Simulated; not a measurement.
# One crystal, many levels of theory: ZrBrN (layers cut from the bulk crystal), part 2 of 2

Aim: the gap of ZrBrN (layers cut from the bulk crystal) at several levels of theory on one structure, with the time that each takes.

Density functionals, hybrids and G0W0, plane waves, PAW. Known limits of the many-body steps: finite bands, screening cutoff and k mesh; no spin-orbit coupling in G0W0; screening cutoff under 40 eV in some runs.

So far. Step 3 (PBE+SOC on the 6×6×1 mesh): Over mesh and listed points the gap is 1.640 eV, from k = (0.033, 0.033, 0.000) to k = (0.333, 0.333, 0.000). The least direct gap found is 2.048 eV, at k = (0.333, 0.333, 0.000). On the 6×6×1 mesh alone the same run gives 1.677 eV, so that mesh misses an edge of PBE+SOC: 1.677 − 1.640 = +0.037 eV.

## 5. G0W0@PBE, 6×6×1 mesh, 284 empty bands, screening to 45 eV

G0W0 replaces the xc potential by a self-energy built once from the orbitals of the start. Levels are corrected in the window of bands that the input names, at points of the mesh.

This step: G0W0 on PBE, plane waves, PAW.

Input file input.yaml:

```yaml
crystal:
  lattice:
    - [3.6348908642, 1.0e-10, 0.0]
    - [-1.8174454322, 3.1479078283, 0.0]
    - [0.0, 0.0, 36.3]
  atoms:
    - { symbol: Br, position: [0.6076301933, 0.3923698067, 0.4095455104] }
    - { symbol: Zr, position: [0.9409635267, 0.0590364733, 0.4642049077] }
    - { symbol: "N", position: [0.27429686, 0.72570314, 0.4761187423] }
    - { symbol: "N", position: [0.9409635267, 0.0590364733, 0.5238812577] }
    - { symbol: Zr, position: [0.27429686, 0.72570314, 0.5357950923] }
    - { symbol: Br, position: [0.6076301933, 0.3923698067, 0.5904544896] }
  periodic: [true, true, false]
kpoints:
  mp_grid: { grid: [6, 6, 1] }
hamiltonian:
  xc: pbe
scf:
  occupations: { method: fixed }
  convergence: { dr2_threshold: 1.0e-10 }
gw:
  n_empty_bands: 284
  ecut_chi: 45.0
  qp_bands: [v2, c2]
  qp_kpoints: band_edges
  screening: { model: contour_deformation }
```

On the command line:

```bash
$ dft run input.yaml --threads 4 --pin off --max-ram 17510MiB --backend cpu --events-out ev --progress --plain --runs-dir out
```

Numbers of over 12 decimals in the logs are rounded to 6 here.

Output:

```text
[...]
Crystal: 6 atoms, lattice volume = 415.356 Å³
Basis set: ecut = 420 eV, 7993 PW (Γ)
Bands: 30, of which v1, the nominal top of the filled ones, is band 24 counted from 1 (23 counted from 0)
Symmetry: 12 space group operations
[...]
k-points: 7 of 36
[...]
1    26     -3.2845   -10.8938    -4.3279   -16.4690  0.7787    -2.0070    -2.0372  root
[...]
6    23     -7.7453   -20.3636     3.1648   -16.9004  0.7516    -8.0455    -8.0437  root
     6    24     -6.6577   -21.5266     3.1472   -18.4660  0.7604    -6.5712    -6.5710  root
     6    25     -4.6085   -11.3088    -3.5920   -16.0488  0.7896    -3.4407    -3.4605  root
     6    26     -3.5021   -10.4895    -4.4579   -16.1467  0.7821    -2.2751    -2.3028  root
[key lines of the parts left out:]
SCF converged after 9 iterations
Free energy (F): -14711.943818 eV
Fermi energy:    -6.302484 eV
```

Run time: 92 s. Hardware: 4 threads of Arm Neoverse V1, shared host; peak memory 1.9 GiB.

This step gave:

```
bands summed                                    : 308
plane waves in the screening matrix             : 237
G0W0 gap over the corrected points              : 2.891 eV
k of the valence top                            : 0, 0, 0
k of the conduction bottom                      : 0.3333, 0.3333, 0
starting gap on the mesh                        : 1.694 eV
Z at the valence top                            : 0.7664
Z at the conduction bottom                      : 0.7896
least direct G0W0 gap over the corrected points : 3.110 eV
```

Over all 7 irreducible mesh points the G0W0 gap is 2.891 eV, from k = Γ to k = (0.333, 0.333, 0.000). The PBE gap of this run on the mesh is 1.694 eV. The two states that bound the G0W0 gap lie that far apart at the start, so the correction of the gap is 2.891 − 1.694 = +1.197 eV.

## 6. Gap and time by level

Each gap is the least one over the points named; times are wall times on shared hosts, not benchmarks. A G0W0 time includes the run's own self-consistent start. Runs with listed points see these and the mesh alone, so an edge that moves elsewhere is missed. Rows marked * are further runs, not shown as steps, whose inputs differ from the G0W0 step on the same start in the columns given; solver thresholds can differ too.

| level | mesh | files, cutoff | bands summed, screening | points | gap (eV) | valence top | conduction bottom | least direct gap (eV) | time |
| --- | --- | --- | --- | --- | --- | --- | --- | --- | --- |
| PBE | 6×6×1 | soft_2 PAW, 420 eV | - | mesh and path | 1.660 | (0.033, 0.033, 0.000) | (0.333, 0.333, 0.000) | 2.049 | 5.1 s |
| PBE+SOC | 6×6×1 | soft_2 PAW, 420 eV | - | mesh and listed points | 1.640 | (0.033, 0.033, 0.000) | (0.333, 0.333, 0.000) | 2.048 | 23 s |
| HSE06 | 6×6×1 | soft_2 PAW, 420 eV | - | mesh and listed points | 2.576 | (0.033, 0.033, 0.000) | (0.333, 0.333, 0.000) | 3.073 | 2.2 min |
| G0W0@PBE* | 6×6×1 | soft_2 PAW, 420 eV | 141, 25 eV | all 7 irreducible mesh points | 3.066 | Γ | (0.333, 0.333, 0.000) | 3.300 | 36 s |
| G0W0@PBE | 6×6×1 | soft_2 PAW, 420 eV | 308, 45 eV | all 7 irreducible mesh points | 2.891 | Γ | (0.333, 0.333, 0.000) | 3.110 | 92 s |

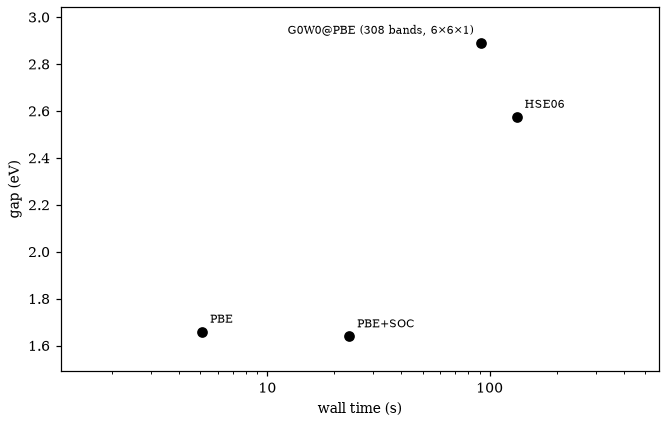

Gap against wall time for the runs shown as steps.

## 7. What came out

```json
{
 "PBE, over mesh and path": "1.660 eV",
 "PBE+SOC, over mesh and listed points": "1.640 eV",
 "HSE06, over mesh and listed points": "2.576 eV",
 "G0W0@PBE (308 bands, 6×6×1), over all 7 irreducible mesh points": "2.891 eV",
 "known limits": "finite bands, screening cutoff and k mesh; no spin-orbit coupling in G0W0; screening cutoff under 40 eV in some runs"
}
```

What this shows: The rows run from 1.640 eV (PBE+SOC) to 3.066 eV (G0W0@PBE (141 bands, 6×6×1)). They differ in bands and screening cutoff of G0W0 and the points over which the gap was sought as well as in level, so only pairs that share these are like for like. PBE+SOC against PBE: 1.640 − 1.660 = −0.020 eV, with the same mesh, set of files (read in its fully relativistic form for the spin-orbit run) and cutoff, and both edges at the same k points. The spin-orbit run sees mesh and listed points alone, so its gap is an upper bound: the coupling can move an edge off these points, and the change over the zone, its sign included where it is small, is not known. HSE06 against PBE: 2.576 − 1.660 = +0.916 eV, with the same mesh, files and cutoff, and both edges at the same k points. G0W0@PBE (308 bands, 6×6×1) moves the gap of its own start on the mesh by 2.891 − 1.694 = +1.197 eV, between the same two levels. Over mesh and path, PBE puts the valence top at k = (0.033, 0.033, 0.000), where no G0W0 correction was computed. The G0W0 gap over the whole zone is therefore not known from this run; at its settings it can only be equal to or under the 2.891 eV found, and no correction is carried over from another point. For the start itself the gap is 1.660 eV over mesh and path and 1.694 eV on the mesh of the G0W0 run. What spin-orbit coupling does to the G0W0 levels was not computed, so no sum with the G0W0 gap is formed. For G0W0@PBE: from 141 bands and 25 eV to 308 bands and 45 eV the gap moves by 2.891 − 3.066 = −0.175 eV; bands and screening cutoff rise together, so their parts are not told apart. Two runs can't test a law of convergence, so the limit is not known. The G0W0 runs are scalar-relativistic. No pair of G0W0 runs that differ in the mesh alone is shown (6×6×1 is a supercell whose nearest images lie 22 Å apart), so the error from the mesh is not known here. G0W0 is shown with one set of atomic data (soft_2 PAW), so the error from the files is not known here. A screening cutoff under 40 eV is crude: G0W0@PBE with 141 bands at 25 eV.

[Paths, hosts, dates, memory and timing lines, banners, echoed tables and standing remarks are left out of the program output.]

[Logs are printed without paths, hosts, clocks, repeated set-up lines and the standing remarks that a program may print on its own settings, such as how far it seeks lower states.]

[Runs of the session that timed out or met a known fault of the program may be left out.]

[Cells called generated may have been cut or substituted from an entry of the Crystallography Open Database or the Materials Project.]

[Hosts, paths, dates, database ids (printed as entryN), source tags and the programs' standing remarks are cut or masked in the printed files.]
